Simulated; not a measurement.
# square GeS₂ monolayer: density of states by element and shell

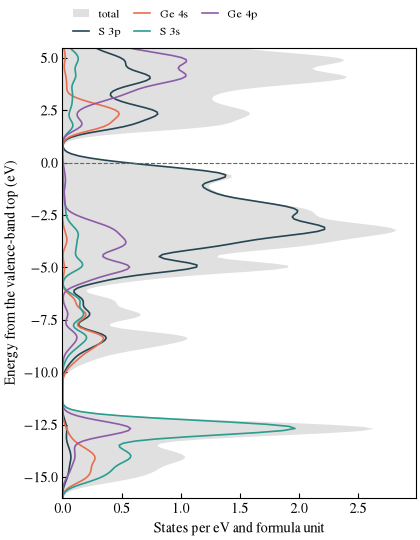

Square GeS₂ monolayer; a = 3.394 Å in the plane. An LDA calculation by the program (a plane-wave cutoff of 420 eV and 8 × 8 × 1 k-points). The curves are smoothed (Gaussian, σ = 0.26 eV). Zero is the top of the valence band.

The uppermost 1 eV of the filled states is almost purely S 3p (97 %). A gap of 1.5 eV follows; the lowest empty states (up to 1.5 eV above the edge) are a mix of S 3p (47 %), Ge 4s (29 %) and Ge 4p (11 %). The tallest filled peak in the plot stands near −3.2 eV and is mainly S 3p (79 %) with Ge 4p (15 %). The filled states in the plot form three groups, at least 0.6 eV from each other: 10 electrons per formula unit between −5.8 and 0.0 eV (S 3p leads), 2 electrons per formula unit between −9.9 and −6.4 eV (S 3p and Ge 4s lead) and 4 electrons per formula unit between −15.4 and −12.2 eV (S 3s leads).

LDA as a rule gives too small a gap.

The run (SCF, states at listed k-points, fields at the nuclei and DOS, LDA, GeS2, 3 atoms, k-mesh 8×8×1, cutoff 420 eV) took 4.3 s on 4 threads of Intel Xeon Platinum 8375C at 2.90GHz (Ice Lake), shared host.
